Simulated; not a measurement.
**CaO (Lime): under pressure**

The task, for CaO (Lime): follow cell and modes under pressure.

Method: DFT PBEsol, scalar-relativistic, plane waves, PAW.

1 further run of the same task is left out (set aside as unsound or not needed).

## 1. Starting point

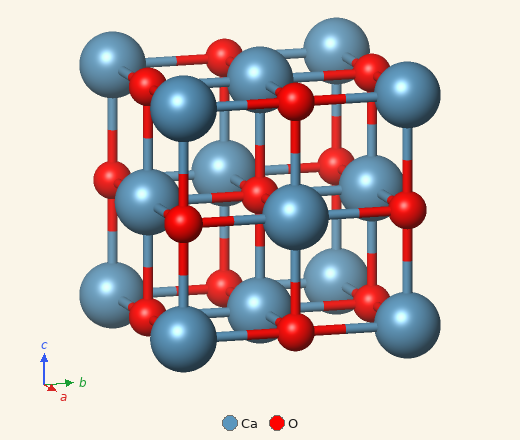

Start, viewed slightly off an axis; calcium blue, oxygen red. Atoms on the faces are drawn again on the opposite ones. The cell drawn here is the conventional one.

Coordinates:

```xyz
2
Lattice="0.0000 2.3836 2.3836 2.3836 0.0000 2.3836 2.3836 2.3836 0.0000" Properties=species:S:1:pos:R:3 pbc="T T T"
Ca    0.0000    0.0000    0.0000
O     2.3836    2.3836    2.3836
```

It is the result of an earlier relaxation at this level (volume 13.54 Å³/atom; gap on the mesh: 3.54 eV).

## 2. Relaxing at 5 GPa

At a set pressure the run lowers the enthalpy E + PV, so the energy alone may rise along the way.

input.yaml reads:

```yaml
crystal:
  lattice:
    - [0.0, 2.3835706886, 2.3835706886]
    - [2.3835706886, 0.0, 2.3835706886]
    - [2.3835706886, 2.3835706886, 0.0]
  atoms:
    - { symbol: Ca, position: [0.0, 0.0, 0.0] }
    - { symbol: O, position: [0.5, 0.5, 0.5] }
basis:
  ecutwfc: 420
kpoints:
  mp_grid: { grid: [8, 8, 8] }
hamiltonian:
  xc: pbesol
scf:
  occupations: { method: fixed }
output:
  forces: true
  stress: true
  eigenvalues: true
  write_density: true
  write_potential: true
  elf: true
  volumetric_format: npy
relax:
  adjacent_minimum: "off"
  f_tol: 0.001
  max_steps: 60
  cell: { stress_tol: 0.02, p_target: 5.0 }
```

Run with:

```bash
$ dft run input.yaml --threads 1 --pin off --max-ram 2560MiB --backend cpu --events-out ev --progress --plain --runs-dir out
```

Log:

```text
Warning: RAYON_NUM_THREADS=1 ignored (pool sized by the plan → 1); use --threads N
Engine: dft, aarch64-unknown-linux-gnu
Pseudopotentials: kind: paw
Pseudopotential: Ca, paw, valence charge 10, recommended cutoff 420 eV (normal), Ca.paw
Pseudopotential: O, paw, valence charge 6, recommended cutoff 420 eV (normal), O.paw
Functional definition: PBEsol
  exchange = pbesol_x
  correlation = pbesol_c
Crystal: 2 atoms, lattice volume = 27.084 Å³
Basis set: ecut = 420 eV, 531 PW (Γ), exchange–correlation on 48×48×48 points (8 copies of the dense FFT grid, shifted against one another)
Bands: 12, of which v1, the nominal top of the filled ones, is band 8 counted from 1 (7 counted from 0)
Symmetry: 48 space group operations
Space group: Fm-3m (ITA 225), of the structure as read, at distance tolerance 3.0e-5 Å
k-points: 29 of 512
Non-local potential: Ca, projectors of the file, l = 0: 3, l = 1: 2, l = 2: 2
Non-local potential: O, projectors of the file, l = 0: 2, l = 1: 2, l = 2: 1
PAW form: soft (Blöchl's): semilocal exchange-correlation on the pseudo side does not see the compensation charge
PAW frozen core: Ca, regenerated for the run's functional, and the local potential with it (the file was generated under x = pbe(κ = 0.804, μ = 0.2195149727645171), c = pbe(β = 0.06672455060314922))
PAW frozen core: O, regenerated for the run's functional, and the local potential with it (the file was generated under x = pbe(κ = 0.804, μ = 0.2195149727645171), c = pbe(β = 0.06672455060314922))
PAW one-centre angular grid: Ca, 110 points (default); XC on 64 Gauss nodes
PAW one-centre angular grid: O, 110 points (default); XC on 64 Gauss nodes
Initial density: superposition of atomic densities (neutral atoms: chi_scale 0, normalization atom), corrected by the library's trained network
Initial wavefunctions: pseudopotential atomic-orbital guess
Functional: x = pbesol(κ = 0.804, μ = 0.12345679012345678), c = pbesol(β = 0.046)
SCF iter   1: F=—  HF=-2358.118614 eV  |F-HF|=—  |Δ(HF+E_count)|=         —  Δρ=1.46e-2  dr2=5.14e-2  ethr=1.77e-3  ⟨swp⟩=4.7  Hψ=2040  notcnv=0  defer=9
preconditioner: auto → none  [insulator: Δε(μ)=3.330 eV  Ē_g=18.028 eV  n_scr=8 (ndim 8)  ℏωp=26.7 eV  f_vac=0.000  ε∞_Penn≈3.2]
SCF iter   2: F=—  HF=-2358.112900 eV  |F-HF|=—  |Δ(HF+E_count)|=   5.71e-3  Δρ=1.19e-2  dr2=3.25e-2  ethr=3.21e-4  ⟨swp⟩=2.0  Hψ=755  notcnv=0  defer=45
SCF iter   3: F=—  HF=-2358.104972 eV  |F-HF|=—  |Δ(HF+E_count)|=   7.93e-3  Δρ=1.29e-3  dr2=4.10e-4  ethr=2.03e-4  ⟨swp⟩=2.0  Hψ=500  notcnv=0  defer=51
SCF iter   4: F=—  HF=-2358.104899 eV  |F-HF|=—  |Δ(HF+E_count)|=   7.29e-5  Δρ=3.59e-4  dr2=1.13e-5  ethr=2.56e-6  ⟨swp⟩=2.0  Hψ=612  notcnv=0  defer=54
SCF iter   5: F=—  HF=-2358.104912 eV  |F-HF|=—  |Δ(HF+E_count)|=   1.29e-5  Δρ=1.47e-4  dr2=5.42e-6  ethr=7.06e-8  ⟨swp⟩=3.0  Hψ=579  notcnv=0  defer=1
SCF iter   6: F=—  HF=-2358.104911 eV  |F-HF|=—  |Δ(HF+E_count)|=   1.15e-6  Δρ=3.64e-5  dr2=3.33e-7  ethr=3.39e-8  ⟨swp⟩=2.2  Hψ=434  notcnv=0  defer=1
SCF iter   7: F=-2358.104910 eV  HF=-2358.104910 eV  |F-HF|=4.01e-9  |Δ(HF+E_count)|=   7.15e-8  Δρ=4.70e-6  dr2=5.47e-9  ethr=6.25e-10  ⟨swp⟩=9.0  Hψ=2443  notcnv=0
SCF 1 converged in 7 iterations: F = -2358.104910 eV  dr2 = 5.47e-9
relax step   1: F+E_penalty+E_count = -2358.10491044 eV  Δ(F+E_penalty+E_count) = +0.000e0 eV  max|allowed force component| = 8.783e-29 eV/Å  Δτ_max = 0.0000 Å  P = -0.006 GPa  Ω = 27.084 Å³  (7 SCF iters, dr2 threshold 1.00e-7 eV, accepted)
Crystal: 2 atoms, lattice volume = 25.792 Å³
Initial density: handed on by an earlier stage of this run
Initial wavefunctions: those handed on with the density
iter 1 solved again at ethr=6.77e-6 eV; its pass at ethr=3.10e-3 eV (dr2=1.08e-3 eV) is discarded
SCF iter   1: F=—  HF=-2358.083659 eV  |F-HF|=—  |Δ(HF+E_count)|=         —  Δρ=2.33e-3  dr2=1.16e-3  ethr=6.77e-6  ⟨swp⟩=1.7  Hψ=2237  notcnv=0  defer=38
preconditioner: auto → none  [insulator: Δε(μ)=3.501 eV  Ē_g=18.305 eV  n_scr=8 (ndim 8)  ℏωp=27.4 eV  f_vac=0.000  ε∞_Penn≈3.2]
SCF iter   2: F=—  HF=-2358.083486 eV  |F-HF|=—  |Δ(HF+E_count)|=   1.73e-4  Δρ=9.08e-4  dr2=1.60e-4  ethr=6.77e-6  ⟨swp⟩=2.0  Hψ=607  notcnv=0  defer=54
SCF iter   3: F=—  HF=-2358.083571 eV  |F-HF|=—  |Δ(HF+E_count)|=   8.50e-5  Δρ=7.19e-4  dr2=1.14e-4  ethr=1.00e-6  ⟨swp⟩=2.8  Hψ=610  notcnv=0  defer=54
SCF iter   4: F=—  HF=-2358.083556 eV  |F-HF|=—  |Δ(HF+E_count)|=   1.44e-5  Δρ=2.24e-4  dr2=7.51e-6  ethr=7.15e-7  ⟨swp⟩=2.0  Hψ=468  notcnv=0  defer=55
SCF iter   5: F=—  HF=-2358.083559 eV  |F-HF|=—  |Δ(HF+E_count)|=   2.55e-6  Δρ=4.10e-5  dr2=2.00e-7  ethr=4.69e-8  ⟨swp⟩=2.0  Hψ=442  notcnv=0  defer=55
SCF iter   6: F=-2358.083559 eV  HF=-2358.083559 eV  |F-HF|=3.91e-10  |Δ(HF+E_count)|=   1.61e-7  Δρ=3.59e-6  dr2=1.11e-9  ethr=1.25e-9  ⟨swp⟩=9.1  Hψ=2454  notcnv=0
SCF 2 converged in 6 iterations: F = -2358.083559 eV  dr2 = 1.11e-9
relax step   2: F+E_penalty+E_count = -2358.08355903 eV  Δ(F+E_penalty+E_count) = +2.135e-2 eV  max|allowed force component| = 8.349e-30 eV/Å  Δτ_max = 0.0000 Å  P = +6.496 GPa  Ω = 25.792 Å³  energy of the carried Pulay correction = +3.776e-3 eV  (6 SCF iters, dr2 threshold 2.00e-7 eV, accepted)
Crystal: 2 atoms, lattice volume = 26.078 Å³
iter 1 solved again at ethr=5.11e-7 eV; its pass at ethr=3.10e-3 eV (dr2=8.17e-5 eV) is discarded
SCF iter   1: F=—  HF=-2358.092889 eV  |F-HF|=—  |Δ(HF+E_count)|=         —  Δρ=5.59e-4  dr2=6.59e-5  ethr=5.11e-7  ⟨swp⟩=2.0  Hψ=2166  notcnv=0  defer=30
preconditioner: auto → none  [insulator: Δε(μ)=3.522 eV  Ē_g=18.262 eV  n_scr=8 (ndim 8)  ℏωp=27.2 eV  f_vac=0.000  ε∞_Penn≈3.2]
SCF iter   2: F=—  HF=-2358.092887 eV  |F-HF|=—  |Δ(HF+E_count)|=   2.36e-6  Δρ=2.14e-4  dr2=1.01e-5  ethr=4.12e-7  ⟨swp⟩=2.1  Hψ=590  notcnv=0  defer=53
SCF iter   3: F=—  HF=-2358.092892 eV  |F-HF|=—  |Δ(HF+E_count)|=   4.48e-6  Δρ=2.13e-4  dr2=1.01e-5  ethr=6.33e-8  ⟨swp⟩=2.8  Hψ=553  notcnv=0  defer=54
SCF iter   4: F=—  HF=-2358.092890 eV  |F-HF|=—  |Δ(HF+E_count)|=   1.43e-6  Δρ=5.01e-5  dr2=3.33e-7  ethr=6.29e-8  ⟨swp⟩=2.0  Hψ=435  notcnv=0  defer=54
SCF iter   5: F=-2358.092890 eV  HF=-2358.092890 eV  |F-HF|=4.12e-9  |Δ(HF+E_count)|=   2.45e-7  Δρ=6.66e-6  dr2=5.00e-9  ethr=1.25e-9  ⟨swp⟩=9.6  Hψ=2501  notcnv=0
SCF 3 converged in 5 iterations: F = -2358.092890 eV  dr2 = 5.00e-9
relax step   3: F+E_penalty+E_count = -2358.09289041 eV  Δ(F+E_penalty+E_count) = -9.331e-3 eV  max|allowed force component| = 1.029e-29 eV/Å  Δτ_max = 0.0000 Å  P = +4.917 GPa  Ω = 26.078 Å³  energy of the carried Pulay correction = +2.924e-3 eV  (5 SCF iters, dr2 threshold 2.00e-7 eV, accepted)
Crystal: 2 atoms, lattice volume = 26.063 Å³
iter 1 solved again at ethr=1.32e-9 eV; its pass at ethr=3.10e-3 eV (dr2=2.11e-7 eV) is discarded
SCF iter   1: F=—  HF=-2358.092460 eV  |F-HF|=—  |Δ(HF+E_count)|=         —  Δρ=3.07e-5  dr2=1.74e-7  ethr=1.32e-9  ⟨swp⟩=2.0  Hψ=2081  notcnv=0
preconditioner: auto → none  [insulator: Δε(μ)=3.520 eV  Ē_g=18.264 eV  n_scr=8 (ndim 8)  ℏωp=27.2 eV  f_vac=0.000  ε∞_Penn≈3.2]
SCF iter   2: F=—  HF=-2358.092466 eV  |F-HF|=—  |Δ(HF+E_count)|=   6.42e-6  Δρ=1.04e-5  dr2=2.41e-8  ethr=1.09e-9  ⟨swp⟩=2.3  Hψ=540  notcnv=0
SCF iter   3: F=—  HF=-2358.092466 eV  |F-HF|=—  |Δ(HF+E_count)|=   3.90e-9  Δρ=1.08e-5  dr2=2.40e-8  ethr=1.07e-10  ⟨swp⟩=8.0  Hψ=2163  notcnv=0
SCF iter   4: F=-2358.092466 eV  HF=-2358.092466 eV  |F-HF|=2.31e-10  |Δ(HF+E_count)|=   4.34e-9  Δρ=2.39e-6  dr2=7.21e-10  ethr=1.07e-10  ⟨swp⟩=5.0  Hψ=1691  notcnv=0
SCF 4 converged in 4 iterations: F = -2358.092466 eV  dr2 = 7.21e-10
relax step   4: F+E_penalty+E_count = -2358.09246599 eV  Δ(F+E_penalty+E_count) = +4.244e-4 eV  max|allowed force component| = 6.311e-30 eV/Å  Δτ_max = 0.0000 Å  P = +4.999 GPa  Ω = 26.063 Å³  energy of the carried Pulay correction = +2.969e-3 eV  (4 SCF iters, dr2 threshold 1.71e-8 eV, accepted)
Initial wavefunctions: pseudopotential atomic-orbital guess (no wavefunctions were taken with the density)
iter 1 solved again at ethr=1.59e-6 eV; its pass at ethr=3.10e-3 eV (dr2=2.54e-4 eV) is discarded
SCF iter   1: F=—  HF=-2358.090087 eV  |F-HF|=—  |Δ(HF+E_count)|=         —  Δρ=2.55e-4  dr2=2.57e-6  ethr=1.59e-6  ⟨swp⟩=2.0  Hψ=2863  notcnv=0  defer=47
SCF iter   2: F=—  HF=-2358.090095 eV  |F-HF|=—  |Δ(HF+E_count)|=   8.32e-6  Δρ=1.26e-4  dr2=1.56e-6  ethr=1.61e-8  ⟨swp⟩=2.0  Hψ=472  notcnv=0  defer=4
SCF iter   3: F=—  HF=-2358.090093 eV  |F-HF|=—  |Δ(HF+E_count)|=   1.43e-6  Δρ=7.82e-5  dr2=5.62e-7  ethr=9.76e-9  ⟨swp⟩=2.0  Hψ=439  notcnv=0
SCF iter   4: F=—  HF=-2358.090094 eV  |F-HF|=—  |Δ(HF+E_count)|=   1.32e-7  Δρ=6.82e-6  dr2=3.04e-9  ethr=3.51e-9  ⟨swp⟩=2.0  Hψ=451  notcnv=0
SCF iter   5: F=—  HF=-2358.090094 eV  |F-HF|=—  |Δ(HF+E_count)|=   3.86e-9  Δρ=1.24e-6  dr2=9.69e-11  ethr=1.90e-11  ⟨swp⟩=2.7  Hψ=526  notcnv=0
SCF iter   6: F=-2358.090094 eV  HF=-2358.090094 eV  |F-HF|=1.36e-12  |Δ(HF+E_count)|=  1.25e-10  Δρ=1.00e-7  dr2=1.97e-12  ethr=1.00e-12  ⟨swp⟩=4.4  Hψ=2122  notcnv=0
SCF 5 converged in 6 iterations: F = -2358.090094 eV  dr2 = 1.97e-12
relax step   5: F+E_penalty+E_count = -2358.09009361 eV  Δ(F+E_penalty+E_count) = +2.372e-3 eV  max|allowed force component| = 3.616e-30 eV/Å  Δτ_max = 0.0000 Å  P = +4.825 GPa  Ω = 26.063 Å³  stress off target by 1.75e-1 GPa  SCF on the basis re-selected at this cell (its energy is not comparable with the rows above)  (6 SCF iters)
basis re-selected at this cell: Δ(F+E_penalty+E_count) = +2.372e-3 eV, ΔP = -0.174 GPa vs the last step (what re-selecting the basis moved, of the pressure what is left beyond the Pulay correction that the steps carried, after the strain that the cell walked since its last selection, with what the two solves' SCF thresholds leave and, on support functions, any second-order correction that the steps lacked; it is no measure of the basis error at this ecutwfc). This SCF's stress stands 1.75e-1 GPa from its target on what of the cell is left free (relax.cell.stress_tol is 2.00e-2 GPa) and its largest allowed force component is 3.62e-30 eV/Å (relax.f_tol is 1.00e-3 eV/Å): not within both, so this SCF does not close the relaxation
Crystal: 2 atoms, lattice volume = 26.030 Å³
iter 1 solved again at ethr=6.19e-9 eV; its pass at ethr=3.10e-3 eV (dr2=9.90e-7 eV) is discarded
SCF iter   1: F=—  HF=-2358.089189 eV  |F-HF|=—  |Δ(HF+E_count)|=         —  Δρ=6.31e-5  dr2=8.23e-7  ethr=6.19e-9  ⟨swp⟩=2.0  Hψ=2079  notcnv=0
preconditioner: auto → none  [insulator: Δε(μ)=3.519 eV  Ē_g=18.269 eV  n_scr=8 (ndim 8)  ℏωp=27.2 eV  f_vac=0.000  ε∞_Penn≈3.2]
SCF iter   2: F=—  HF=-2358.089196 eV  |F-HF|=—  |Δ(HF+E_count)|=   6.60e-6  Δρ=2.42e-5  dr2=1.25e-7  ethr=5.14e-9  ⟨swp⟩=2.4  Hψ=538  notcnv=0
SCF iter   3: F=—  HF=-2358.089196 eV  |F-HF|=—  |Δ(HF+E_count)|=   5.82e-8  Δρ=2.35e-5  dr2=1.23e-7  ethr=4.77e-10  ⟨swp⟩=8.4  Hψ=2337  notcnv=0
SCF iter   4: F=-2358.089196 eV  HF=-2358.089196 eV  |F-HF|=2.03e-9  |Δ(HF+E_count)|=   1.78e-8  Δρ=5.67e-6  dr2=4.23e-9  ethr=4.77e-10  ⟨swp⟩=5.1  Hψ=1790  notcnv=0
SCF 6 converged in 4 iterations: F = -2358.089196 eV  dr2 = 4.23e-9
relax step   6: F+E_penalty+E_count = -2358.08919613 eV  Δ(F+E_penalty+E_count) = +8.975e-4 eV  max|allowed force component| = 7.165e-30 eV/Å  Δτ_max = 0.0000 Å  P = +4.999 GPa  Ω = 26.030 Å³  energy of the carried Pulay correction = +9.526e-5 eV  (4 SCF iters, dr2 threshold 7.62e-8 eV, accepted)
iter 1 solved again at ethr=1.74e-6 eV; its pass at ethr=3.10e-3 eV (dr2=2.78e-4 eV) is discarded
SCF iter   1: F=—  HF=-2358.089067 eV  |F-HF|=—  |Δ(HF+E_count)|=         —  Δρ=1.38e-5  dr2=1.25e-8  ethr=1.74e-6  ⟨swp⟩=2.0  Hψ=2864  notcnv=0  defer=46
eigensolver tolerance schedule: the retry pair's looser diagonalisation over-reported the residual by 22275.48 of it (diagonalisation noise at an unbounded share of the residual, at the tolerance the schedule requests for it); recorded, not acted on — ethr = c·dr2/N_el stays at c = 1.0e-1
preconditioner: auto → none  [insulator: Δε(μ)=3.520 eV  Ē_g=18.269 eV  n_scr=8 (ndim 8)  ℏωp=27.2 eV  f_vac=0.000  ε∞_Penn≈3.2]
SCF iter   2: F=—  HF=-2358.089073 eV  |F-HF|=—  |Δ(HF+E_count)|=   5.45e-6  Δρ=6.85e-6  dr2=7.83e-9  ethr=7.80e-11  ⟨swp⟩=2.4  Hψ=609  notcnv=0  defer=4
SCF iter   3: F=—  HF=-2358.089073 eV  |F-HF|=—  |Δ(HF+E_count)|=  8.19e-10  Δρ=4.30e-6  dr2=1.40e-9  ethr=4.89e-11  ⟨swp⟩=2.0  Hψ=435  notcnv=0  defer=4
SCF iter   4: F=—  HF=-2358.089073 eV  |F-HF|=—  |Δ(HF+E_count)|=  7.71e-10  Δρ=1.75e-6  dr2=1.90e-10  ethr=8.78e-12  ⟨swp⟩=2.1  Hψ=431  notcnv=0  defer=4
SCF iter   5: F=—  HF=-2358.089073 eV  |F-HF|=—  |Δ(HF+E_count)|=  2.08e-10  Δρ=4.15e-7  dr2=1.10e-11  ethr=1.19e-12  ⟨swp⟩=2.0  Hψ=435  notcnv=0  defer=4
SCF iter   6: F=-2358.089073 eV  HF=-2358.089073 eV  |F-HF|=4.55e-13  |Δ(HF+E_count)|=  1.86e-11  Δρ=6.53e-8  dr2=3.21e-13  ethr=1.00e-12  ⟨swp⟩=7.0  Hψ=1979  notcnv=0
SCF 7 converged in 6 iterations: F = -2358.089073 eV  dr2 = 3.21e-13
relax step   7: F+E_penalty+E_count = -2358.08907266 eV  Δ(F+E_penalty+E_count) = +1.235e-4 eV  max|allowed force component| = 7.297e-30 eV/Å  Δτ_max = 0.0000 Å  P = +4.995 GPa  Ω = 26.030 Å³  stress off target by 4.64e-3 GPa  SCF on the basis re-selected at this cell (its energy is not comparable with the rows above)  (6 SCF iters)
basis re-selected at this cell: Δ(F+E_penalty+E_count) = +1.235e-4 eV, ΔP = -0.004 GPa vs the last step (what re-selecting the basis moved, of the pressure what is left beyond the Pulay correction that the steps carried, after the strain that the cell walked since its last selection, with what the two solves' SCF thresholds leave and, on support functions, any second-order correction that the steps lacked; it is no measure of the basis error at this ecutwfc). This SCF's stress stands 4.64e-3 GPa from its target on what of the cell is left free (relax.cell.stress_tol is 2.00e-2 GPa) and its largest allowed force component is 7.30e-30 eV/Å (relax.f_tol is 1.00e-3 eV/Å): within both
SCF converged after 6 iterations
Free energy (F): -2358.089073 eV
Harris-Foulkes:  -2358.089073 eV  (|F-HF|=4.55e-13)
Internal energy: -2358.089073 eV  (E = F + TS)
E sigma→0 (E₀):  -2358.089073 eV
Fermi energy:    8.271086 eV
--- Per-component energies (eV) ---
  E_band       = -88.567252
  E_kinetic    = 457.086493
  E_local      = -856.237389  (includes V_loc(G=0)·N_el)
  E_nonlocal   = 113.042418
  E_hartree    = 282.623086
  E_xc         = -211.148664
  E_vxc        = -267.143486  (∫ρ·V_xc dr)
  E_paw        = -989.206849  (= ΣΔE_a)
  E_vpaw       = -100.563897  (= ΣTr[D̂ρ^β])
  E_aug_tail   = 0.002431  (compensation charges beyond the density's cutoff)
  E_ewald      = -1154.404681
  E_core_change = 0.154082  (= ΣΔE_core)
  E_smearing   = -0.000000  (= −TS)
  E_closure    = 0.000000  (closes the sum)
  Σ components = -2358.089073   (vs F -2358.089073, Δ=0.00e0)
--- Forces (eV/Å), atoms counted from 1 ---
  atom   1  Ca    -0.00000000     0.00000000     0.00000000
  atom   2  O      0.00000000    -0.00000000     0.00000000
  max |Σ_I F_I| component: 1.17e-29 eV/Å
--- Stress (GPa, compression-positive) ---
        4.995363      -0.000000      -0.000000
       -0.000000       4.995363      -0.000000
       -0.000000      -0.000000       4.995363
  P = ⅓ Tr σ = 4.9954 GPa (49.954 kbar)
--- Band table (eV; the first three rows and the last of 29) ---
  k-point 0: bands = ["-28.8625", "-9.6537", "-9.6537", "-9.6537", "-7.2812", "8.2711", "8.2711", "8.2711", "13.3883", "14.6265", "14.6265", "14.6265"]
  k-point 1: bands = ["-28.8420", "-9.9603", "-9.6632", "-9.6632", "-6.9693", "7.7042", "8.0334", "8.0334", "14.0879", "14.5843", "14.9167", "14.9167"]
  k-point 2: bands = ["-28.7922", "-10.5221", "-9.6860", "-9.6860", "-6.3922", "6.6319", "7.5292", "7.5292", "14.6635", "15.5869", "15.6819", "15.6819"]
  k-point 28: bands = ["-28.6775", "-10.2483", "-10.1889", "-10.1889", "-6.5005", "6.8690", "7.2026", "7.2026", "14.7293", "14.7293", "17.1394", "18.3178"]
--- Relaxed structure (5 steps of the walk, 5 accepted, 2 SCFs on fresh bases) ---
  F+E_penalty+E_count = -2358.08907266 eV   max|allowed force component| = 7.297e-30 eV/Å   (the final SCF, on the basis selected at the relaxed cell)
  cell:  # Å, volume = 26.0303 Å³
    - [-3.2116439722255375e-33, 2.3522481053198225, 2.3522481053198225]
    - [2.3522481053198225, -1.4522137416342076e-33, 2.3522481053198225]
    - [2.3522481053198225, 2.3522481053198225, -1.257919970621099e-34]
  atoms:
    - { symbol: Ca, position: [1.5621372493616904e-33, -1.4005368442553127e-33, -6.464016204255642e-34] }
    - { symbol: O, position: [0.5, 0.5, 0.5] }
```

Wall time 10 s (1 thread of Arm Neoverse N1, shared host); peak memory 0.27 GiB.

Relaxation path:

| step | energy from step 1 (eV/cell) | largest force component (eV/Å) | pressure (GPa) | volume (Å³) |
| --- | --- | --- | --- | --- |
| 1 | 0.0000 | 0.0000 | -0.01 | 27.08 |
| 2 | 0.0214 | 0.0000 | 6.50 | 25.79 |
| 3 | 0.0120 | 0.0000 | 4.92 | 26.08 |
| 4 | 0.0124 | 0.0000 | 5.00 | 26.06 |
| 5 | 0.0148 | 0.0000 | 4.83 | 26.06 |
| 6 | 0.0157 | 0.0000 | 5.00 | 26.03 |
| 7 | 0.0158 | 0.0000 | 5.00 | 26.03 |

Step 1 is the start. Steps 5, 7 each repeat the geometry before them on a plane-wave basis chosen anew, so the energy can jump there without any move.

Lengths and angles in the start's conventional setting:

«Before» is this run's own start.

|  | before | after | change |
| --- | --- | --- | --- |
| a (Å) | 4.767 | 4.704 | -1.3 % |
| b (Å) | 4.767 | 4.704 | -1.3 % |
| c (Å) | 4.767 | 4.704 | -1.3 % |
| volume (Å³/atom) | 13.54 | 13.02 | -3.9 % |
| shortest distance (Å) | 2.384 | 2.352 | -1.3 % |
| space group (0.01 Å) | Fm-3m | Fm-3m | same |

The run keeps the 48 symmetry operations of the start, so it could not have lowered the symmetry.

Axes a, b and c in the maps are those of this run's conventional cell (a, b, c = 4.704, 4.704, 4.704 Å).

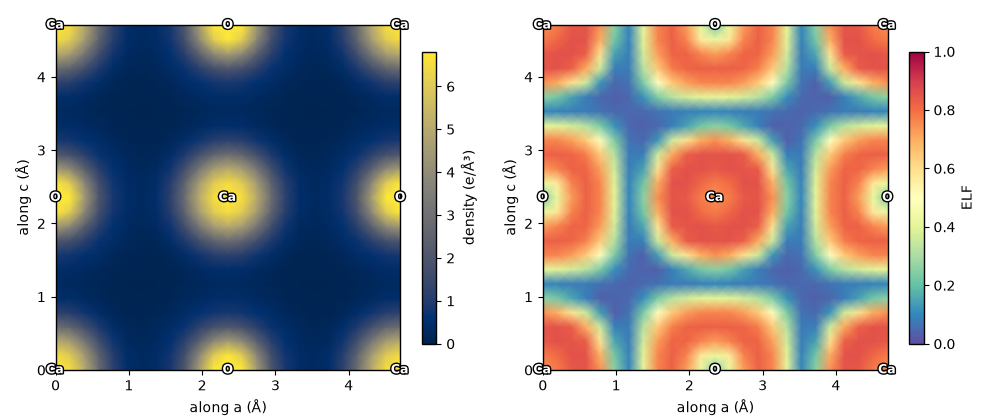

Density (left) and ELF (right) in a lattice plane of the grid's cell (edges 4.70 and 4.70 Å, at 0.000 of the third edge), which holds Ca and O. Only atoms in the plane are labelled. Both are smooth fields of the valence electrons: close to the nuclei they are not physical.

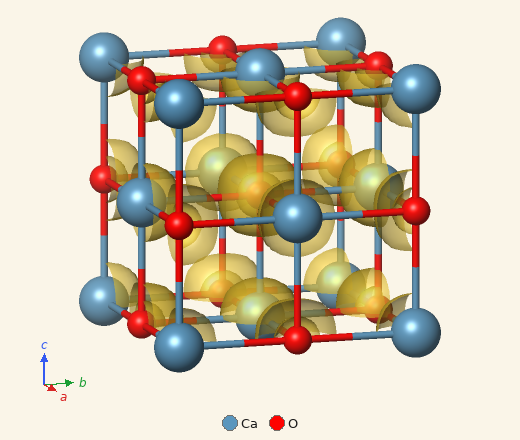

Surface of ELF = 0.77, drawn in one cell.

The highest ELF values outside the cores: 0.83 in the shell around O, 0.7 Å from O.

[end of part 1 of 4]
